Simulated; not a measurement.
# Run report: LiMg$_{2}$, single-point calculation

LiMg$_{2}$ (slab, 9 atoms in the cell), computed with DFT PBEsol, scalar-relativistic, plane waves, PAW, no spin polarisation.

The structure derives from a Materials Project entry. It belongs to a series of runs on one base structure; here: clean surface. Figures and captions count atoms from 1; the log counts them from 0 in places.

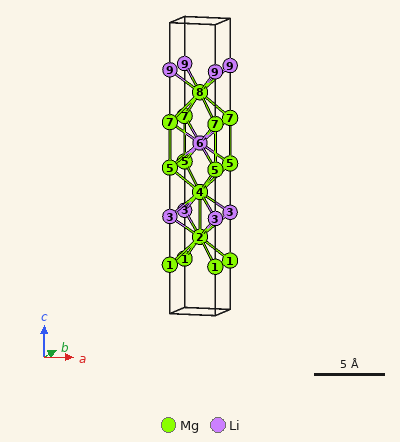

Figure 1. The input geometry (ball-and-stick view of the cell of the calculation, with the vacuum cut short, seen slightly off an axis; atoms are numbered from 1 in the order of the input). An atom can appear more than once, as a periodic image.

## The input
```yaml
crystal:
  lattice:
    - [3.45383493, 0.0, 0.0]
    - [0.0, 3.4649173, 0.0]
    - [0.0, 0.0, 31.8164826943]
  atoms:
    - { symbol: Mg, position: [0.0, 0.00125384, 0.2828722485] }
    - { symbol: Mg, position: [0.5, 0.50213208, 0.3420009189] }
    - { symbol: Li, position: [0.0, 0.00338593, 0.3933748193] }
    - { symbol: Mg, position: [0.5, 0.50463977, 0.4447487096] }
    - { symbol: Mg, position: [0.0, 0.0045177049, 0.5053773358] }
    - { symbol: Li, position: [0.5, 0.5045367039, 0.5569881917] }
    - { symbol: Mg, position: [0.0, 0.0045186814, 0.6095965891] }
    - { symbol: Mg, position: [0.5, 0.5045128709, 0.6732488372] }
    - { symbol: Li, position: [0.0, 0.0044768275, 0.7294990797] }
basis:
  ecutwfc: 420.0
  fft_grid_basis: typed
kpoints:
  mp_grid: { grid: [17, 17, 1] }
hamiltonian:
  xc: pbesol
  pseudopotentials: { kind: paw }
scf:
  occupations: { method: gaussian, width: 0.1 }
output:
  forces: true
  eigenvalues: true
  band_densities:
    - { e_range: [-2.0, -1.0] }
    - { e_range: [-1.0, -0.5] }
    - { e_range: [-0.5, -0.25] }
    - { e_range: [-0.25, 0.0] }
    - { e_range: [0.0, 0.25] }
    - { e_range: [0.25, 0.5] }
    - { e_range: [0.5, 1.0] }
    - { e_range: [1.0, 1.5] }
  band_residual_tolerance: 1.0e-05
  write_potential: true
  elf: true
  write_density: true
  volumetric_format: npy
efield:
  axis: 3
  dipole_correction: true
  ramp_width: 0.04
checkpoint:
  read: start.run
  write: ck
  compress: false
  write_wavefunctions: false
  write_every: 100000
```

Launched with:
```bash
dft run input.yaml --threads 1 --pin off --max-ram 2211MiB --backend cpu --events-out ev --progress --plain --runs-dir out
```

## The program's output
```
Engine: dft, aarch64-unknown-linux-gnu
Pseudopotentials: kind: paw
Pseudopotential: Mg, paw, valence charge 10, recommended cutoff 420 eV (normal), Mg.paw
Pseudopotential: Li, paw, valence charge 3, recommended cutoff 420 eV (normal), Li.paw
Functional definition: PBEsol
  exchange = pbesol_x
  correlation = pbesol_c
Crystal: 9 atoms, lattice volume = 380.756 Å³
Basis set: ecut = 420 eV, 7407 PW (Γ), exchange–correlation on 48×48×432 points (8 copies of the dense FFT grid, shifted against one another)
Bands: 44, of which v1, the nominal top of the filled ones, is band 35 counted from 1 (34 counted from 0)
Symmetry: 2 space group operations
Space group: Pm (ITA 6), of the structure as read, at distance tolerance 7.2e-5 Å
k-points: 81 of 289 (time reversal used)
Non-local potential: Mg, projectors of the file, l = 0: 3, l = 1: 2, l = 2: 1
Non-local potential: Li, projectors of the file, l = 0: 3, l = 1: 2, l = 2: 1
PAW form: soft (Blöchl's): semilocal exchange-correlation on the pseudo side does not see the compensation charge
PAW frozen core: Mg, regenerated for the run's functional, and the local potential with it (the file was generated under x = pbe(κ = 0.804, μ = 0.2195149727645171), c = pbe(β = 0.06672455060314922))
PAW one-centre angular grid: Mg, 110 points (default); XC on 64 Gauss nodes
PAW one-centre angular grid: Li, 110 points (default); XC on 64 Gauss nodes
Initial density: read from a saved state, or passed on in memory by an earlier SCF of this step, an earlier step, the calling program or the single point that the run made first
Stability of the state it starts from, as read at its close in the unpolarized treatment: not read negative (Ritz values of 1 − χ₀K, real part plus size of imaginary part, from 1.1 to 1.8, by its mixing steps under the symmetry group of the SCF that read it)
Initial wavefunctions: pseudopotential atomic-orbital guess
Functional: x = pbesol(κ = 0.804, μ = 0.12345679012345678), c = pbesol(β = 0.046)
iter 1 solved again at ethr=1.25e-4 eV; its pass at ethr=3.10e-3 eV (dr2=8.60e-2 eV) is discarded
SCF iter   1: F=—  HF=-12080.735373 eV  |F-HF|=—  |Δ(HF+E_count)|=         —  Δρ=6.35e-4  dr2=3.80e-2  ethr=1.25e-4  p=0.031 e·Å  D=1.49e-2 V/Å  ΔV_dip=-0.47 eV  dr2_dipole=1.57e-2  V_vac-E_F(+/−)=3.03/3.50 eV  ⟨swp⟩=2.0  Hψ=23579  notcnv=0
efield: sawtooth ramp at fractional position 0.9800 (handed on by an earlier solve), width 0.0400; the density the first Hamiltonian is built on has a dipole p = 0.031 e·Å; the dipole correction subtracts the counter field D = 1.49e-2 V/Å, which shifts the + side's vacuum level by -0.47 eV against the − side's; the planar-averaged density in the ramp window peaks in size at 4.4e-7 e/Å³
preconditioner: auto → LDOS  [metal: Δε(μ)=0.030 eV  Ē_g=4.611 eV  σ=0.100 eV  W_gap=0.17  n_scr=56 (ndim 8)  ℏωp=7.4 eV  f_vac=0.446  D(μ)=3.10/eV (n_scr^D=12)  β→1.0]
SCF iter   2: F=—  HF=-12080.732536 eV  |F-HF|=—  |Δ(HF+E_count)|=   2.84e-3  Δρ=2.40e-4  dr2=1.75e-3  ethr=5.50e-5  p=0.029 e·Å  D=1.36e-2 V/Å  ΔV_dip=-0.43 eV  dr2_dipole=7.07e-4  V_vac-E_F(+/−)=3.02/3.45 eV  ⟨swp⟩=1.8  Hψ=3868  notcnv=0  defer=1
SCF iter   3: F=—  HF=-12080.732540 eV  |F-HF|=—  |Δ(HF+E_count)|=   4.23e-6  Δρ=3.93e-5  dr2=1.21e-5  ethr=2.53e-6  p=0.029 e·Å  D=1.37e-2 V/Å  ΔV_dip=-0.44 eV  dr2_dipole=4.50e-7  V_vac-E_F(+/−)=3.02/3.46 eV  ⟨swp⟩=1.9  Hψ=4169  notcnv=0  defer=1
SCF iter   4: F=—  HF=-12080.732604 eV  |F-HF|=—  |Δ(HF+E_count)|=   6.42e-5  Δρ=7.08e-6  dr2=5.15e-7  ethr=1.76e-8  p=0.029 e·Å  D=1.36e-2 V/Å  ΔV_dip=-0.43 eV  dr2_dipole=3.50e-9  V_vac-E_F(+/−)=3.03/3.46 eV  ⟨swp⟩=2.2  Hψ=4197  notcnv=0  defer=1
SCF iter   5: F=-12080.732604 eV  HF=-12080.732604 eV  |F-HF|=5.76e-9  |Δ(HF+E_count)|=   4.51e-8  Δρ=1.86e-6  dr2=1.87e-8  ethr=1.45e-10  p=0.029 e·Å  D=1.36e-2 V/Å  ΔV_dip=-0.43 eV  dr2_dipole=4.93e-10  V_vac-E_F(+/−)=3.03/3.46 eV  ⟨swp⟩=24.2  Hψ=29637  notcnv=0
SCF 1 converged in 5 iterations: F = -12080.732604 eV  dr2 = 1.87e-8
  greatest PAW one-centre occupation: 1.000 electrons in one spin orbital (limit 2), on the Mg atom at site 1 (counted from 0), in its partial waves of l = 0
NSCF: frozen V_eff on 2 k-points
efield: sawtooth ramp at fractional position 0.9800 (kept from the solve that this one continues, or follows in the run), width 0.0400; the density the first Hamiltonian is built on has a dipole p = 0.029 e·Å; the dipole correction subtracts the counter field D = 1.36e-2 V/Å, which shifts the + side's vacuum level by -0.43 eV against the − side's; the planar-averaged density in the ramp window peaks in size at 4.5e-7 e/Å³
WARN: The output density's exchange-correlation potential varies sharply where the density is thin. Do not read a vacuum level from v_tot or v_xc, or from such a field of the output density. On a cell that repeats whose density bears no net charge and no dipole along the vacuum's axis use v_es (v_loc + v_h of the components); under efield.dipole_correction with no amplitude use v_es + v_field, which holds any external_charges[].barrier, or the levels of the report's work_function block, which leave it out; under a non-zero efield.amplitude the vacuum is tilted and has no level; on a cell that repeats and bears such a dipole with no correction it is tilted too, and efield.dipole_correction with no amplitude gives each side of its ramp a level where efield: is served; in a cell that repeats whose density bears a net charge (total_charge, or a fill off its count) it is curved and has none; of a slab under crystal.periodic whose density bears no net charge use v_es, which has a level on each side, short of where the two are joined; of another it falls or rises all the way out and has none; of a slab beside external_charges read slab_vacuum_level instead, which it has where they leave it neutral. The grid or the basis barely resolves most such structure, and the values can differ between equally converged runs; as a rule a tighter scf.convergence.dr2_threshold does not remove it. Where the density itself ripples (under the LDA too) a higher basis.ecutwfc lessens it. The files hold the spikes' plane waves up to the density's cutoff. Files: v_tot_of_output_density and the like, and their columns of v_z.tsv (output.write_potential); v_xc_of_output_density and the like, and their columns of v_comp_z.tsv (output.write_potential_components). Measured: with its Gaussian average of σ = 0.25 Å subtracted twice, the exchange-correlation potential is over 0.1 eV at 1662 of the grid points where the equally averaged density (valence and model cores) is under 1e-3 e/Å³, and 0.827 eV at the most among them, at an averaged density of 1.9e-8 e/Å³. The input density's (outcome.potential() and, of a run that writes arrays, v_tot and v_xc) is over 0.1 eV, so measured, at 9 points of its own thin density, 0.121 eV at the most. See output.write_potential in the manual, Limitations
SCF converged after 5 iterations
Free energy (F): -12080.732604 eV
Harris-Foulkes:  -12080.732604 eV  (|F-HF|=5.76e-9)
Internal energy: -12080.717511 eV  (E = F + TS)
E sigma→0 (E₀):  -12080.725058 eV
Entropy (-TS):   -0.015093 eV (-1.677 meV/atom)
Fermi energy:    0.644442 eV
Dipole field:    D = 0.013608 V/Å  (p = 0.028633 e·Å, saw-weighted, corrected)
Work function:   Φ+ = 3.0277 eV   Φ− = 3.4607 eV
Levels:          The Fermi level and band energies are counted from a zero that moves with the ramp; work functions are not
--- Per-component energies (eV) ---
  E_band       = -2707.826382
  E_kinetic    = 511.039763
  E_local      = -60534.871603  (includes V_loc(G=0)·N_el)
  E_nonlocal   = 479.007167
  E_hartree    = 28644.917553
  E_xc         = -196.948481
  E_vxc        = -255.273923  (∫ρ·V_xc dr)
  E_paw        = -1747.222082  (= ΣΔE_a)
  E_vpaw       = -197.951802  (= ΣTr[D̂ρ^β])
  E_aug_tail   = 0.000044  (compensation charges beyond the density's cutoff)
  E_efield     = 0.000195  (sawtooth field / dipole correction)
  E_vefield    = 0.382237  (∫n·V_field dr)
  E_ewald      = 20763.006760
  E_core_change = 0.353174  (= ΣΔE_core)
  E_smearing   = -0.015093  (= −TS)
  E_closure    = 0.000000  (closes the sum)
  Σ components = -12080.732604   (vs F -12080.732604, Δ=0.00e0)
--- Forces (eV/Å), atoms counted from 1 ---
  atom   1  Mg     0.00000000     0.00391692     0.03633144
  atom   2  Mg     0.00000000     0.00150232    -0.06057505
  atom   3  Li     0.00000000     0.00002333    -0.03909829
  atom   4  Mg     0.00000000    -0.00544934     0.11767009
  atom   5  Mg     0.00000000     0.00028954    -0.04016079
  atom   6  Li     0.00000000    -0.00029227    -0.00146893
  atom   7  Mg     0.00000000     0.00000821     0.09454759
  atom   8  Mg     0.00000000    -0.00011752    -0.08734474
  atom   9  Li     0.00000000     0.00011885    -0.01990823
  max |Σ_I F_I| component: 6.91e-6 eV/Å
--- Band table (eV; the first three rows and the last of 81) ---
  k-point 0: bands = ["-75.4886", "-74.9483", "-74.9458", "-74.9162", "-74.9115", "-74.9061", "-45.8579", "-45.0239", "-44.9759", "-42.4555", "-42.4130", "-42.4125", "-41.8919", "-41.8869", "-41.8859", "-41.8855", "-41.8844", "-41.8841", "-41.8603", "-41.8565", "-41.8561", "-41.8507", "-41.8502", "-41.8486", "-41.8424", "-41.8423", "-41.8422", "-5.4372", "-5.1213", "-4.8159", "-3.2207", "-2.3781", "-1.3209", "-0.0743", "0.9860", "2.0661", "3.2433", "3.6995", "4.3650", "4.6728", "5.4314", "5.5081", "5.8188", "5.8950"]
  k-point 1: bands = ["-75.4886", "-74.9483", "-74.9458", "-74.9162", "-74.9115", "-74.9061", "-45.8579", "-45.0239", "-44.9758", "-42.4555", "-42.4132", "-42.4125", "-41.8919", "-41.8869", "-41.8861", "-41.8855", "-41.8847", "-41.8841", "-41.8604", "-41.8568", "-41.8561", "-41.8508", "-41.8502", "-41.8486", "-41.8425", "-41.8423", "-41.8422", "-5.3962", "-5.0796", "-4.7729", "-3.1840", "-2.3401", "-1.2816", "-0.0391", "1.0218", "2.1011", "3.2739", "3.7355", "4.4008", "4.5010", "4.7918", "5.0130", "5.5319", "5.5464"]
  k-point 2: bands = ["-75.4885", "-74.9483", "-74.9457", "-74.9162", "-74.9115", "-74.9061", "-45.8578", "-45.0237", "-44.9757", "-42.4555", "-42.4138", "-42.4125", "-41.8918", "-41.8869", "-41.8867", "-41.8855", "-41.8854", "-41.8840", "-41.8604", "-41.8576", "-41.8558", "-41.8514", "-41.8502", "-41.8485", "-41.8429", "-41.8424", "-41.8421", "-5.2731", "-4.9545", "-4.6442", "-3.0743", "-2.2264", "-1.1642", "0.0650", "1.1262", "2.1965", "3.3028", "3.4610", "3.9070", "3.9947", "4.4189", "4.5504", "4.8791", "5.3825"]
  k-point 80: bands = ["-75.4880", "-74.9478", "-74.9452", "-74.9155", "-74.9110", "-74.9057", "-45.8551", "-45.0206", "-44.9726", "-42.4544", "-42.4186", "-42.4184", "-41.8917", "-41.8916", "-41.8909", "-41.8906", "-41.8906", "-41.8848", "-41.8639", "-41.8639", "-41.8560", "-41.8558", "-41.8558", "-41.8486", "-41.8467", "-41.8466", "-41.8447", "-0.4411", "-0.1231", "-0.0659", "0.2707", "0.4494", "0.8454", "0.9593", "1.1581", "1.3449", "1.5637", "1.6623", "1.6680", "1.8827", "2.0335", "2.3665", "2.6781", "2.7357"]
--- Band densities, each state counted as filled ---
  window                                       electrons  max residual (eV)  cut levels
  e_range: [-2, -1]                             3.134948             3.3e-9           0
  e_range: [-1, -0.5]                           2.124567             3.4e-9           0
  e_range: [-0.5, -0.25]                        1.038062             3.3e-9           0
  e_range: [-0.25, 0]                           0.968858             4.0e-9           0
  e_range: [0, 0.25]                            0.719723             1.7e-6           0
  e_range: [0.25, 0.5]                          0.920415             3.3e-6           0
  e_range: [0.5, 1]                             1.854671             3.4e-6           0
  e_range: [1, 1.5]                             2.083045             3.4e-6           0
```

## File band_densities.tsv
```
# window	n_electrons	max_residual_ev	n_cut_levels
# fermi_ev = 0.644442
# range_zeros_ev = 0.644442
# range_zeros_ev: from where a range's energies are measured, in spin up and in spin down where the run solves two channels
e_range_-2_-1	3.134948	3.323e-9	0
e_range_-1_-0.5	2.124567	3.441e-9	0
e_range_-0.5_-0.25	1.038062	3.336e-9	0
e_range_-0.25_0	0.968858	3.977e-9	0
e_range_0_0.25	0.719723	1.737e-6	0
e_range_0.25_0.5	0.920415	3.346e-6	0
e_range_0.5_1	1.854671	3.430e-6	0
e_range_1_1.5	2.083045	3.443e-6	0
```

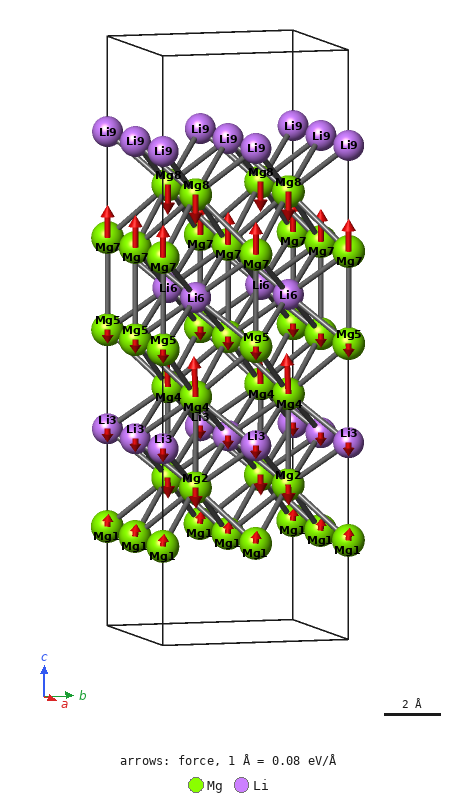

Figure 2. Forces on the atoms as red arrows (ball-and-stick view of the 2 × 2 repeat of the cell, with the vacuum cut short, seen slightly off an axis; atoms are numbered from 1 in the order of the input); the smallest are left out. The largest act on Mg4 (0.12 eV/Å); Mg7 (0.09 eV/Å); Mg8 (0.09 eV/Å); Mg2 (0.06 eV/Å), among others. The geometry is not a stationary point of this energy.

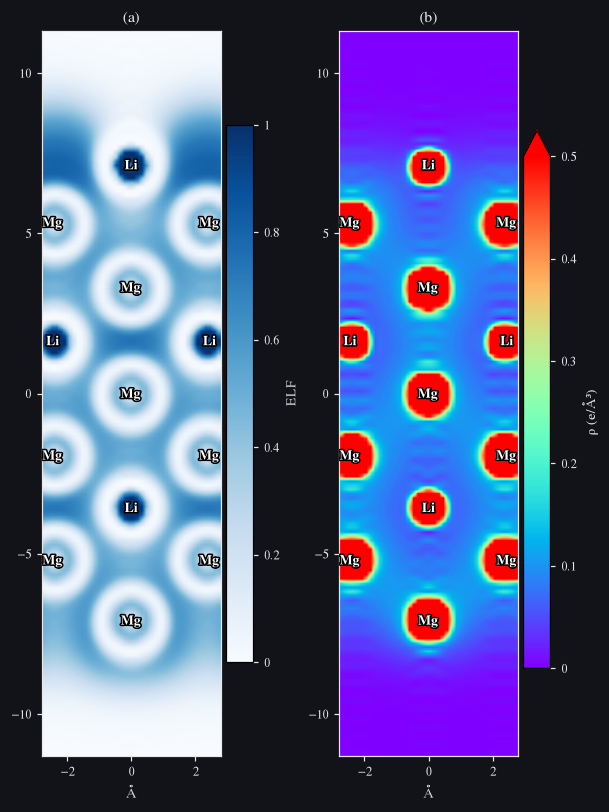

Figure 3. (a) ELF; (b) valence electron density on the (110) plane of the calculation cell, a cut from vacuum to vacuum. Li–Mg (2.94 Å): ρ at the midpoint is about 0.08 e/Å³, with its minimum of 0.07 e/Å³ about 1.0 Å from Li; the ELF is about 0.50 at the midpoint, which marks metallic bonding. Mg–Mg (3.08 Å): ρ is about 0.1 e/Å³ halfway; the ELF is about 0.55 at the midpoint, which marks metallic bonding. Li–Mg (3.03 Å): ρ at the midpoint is about 0.08 e/Å³, with its minimum of 0.06 e/Å³ about 1.0 Å from Li; the ELF peaks at about 0.60 between the atoms. Mg–Mg (3.18 Å): the density is about 0.09 e/Å³ at the midpoint; the ELF is about 0.55 at the midpoint (nearly free electrons, as in a simple metal). The density dies away to nearly zero in the vacuum. The strong features right at Li lie inside the PAW spheres (semicore, d or f shells) and say nothing about bonding. Core electrons are frozen (PAW), so the fields are smoothed inside the atomic spheres.

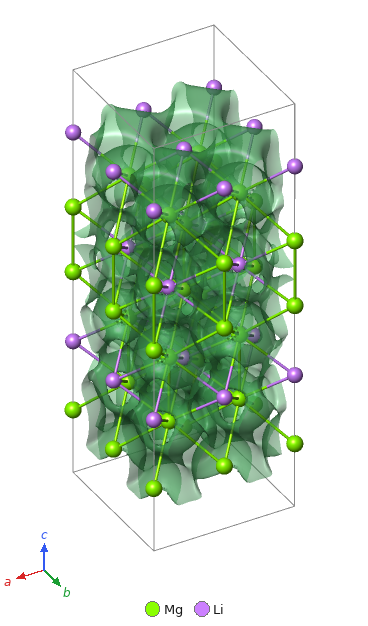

Figure 4. Isosurface of the ELF at 0.55 (green), seen at an oblique angle. Only the valence region is drawn (cores and ρ < 0.01 e/Å³ removed). Sticks mark near contacts. Along the contacts the grid gives the following. Li–Mg (2.94 Å): the ELF is about 0.50 at the midpoint (metallic bonding. Mg–Mg (3.08 Å): the ELF is about 0.55 at the midpoint (metallic bonding.

## Results in brief

- outcome: converged
- electrons treated: 69
- free energy: −12080.7326 eV
- work function, top face: 3.03 eV
- work function, bottom face: 3.46 eV
- Fermi energy: 0.644 eV
- gap on the k-point mesh: none (metallic)
- work function (upper face): 3.03 eV
- largest force (length of the vector): 0.118 eV/Å
- hardware: 1 thread of Arm Neoverse V1, 112 GiB of memory available, shared host
- wall time: 3 min
- peak memory: 1.1 GiB

## Notes

Notes on the run: the exchange-correlation potential is rough where the density is thin.
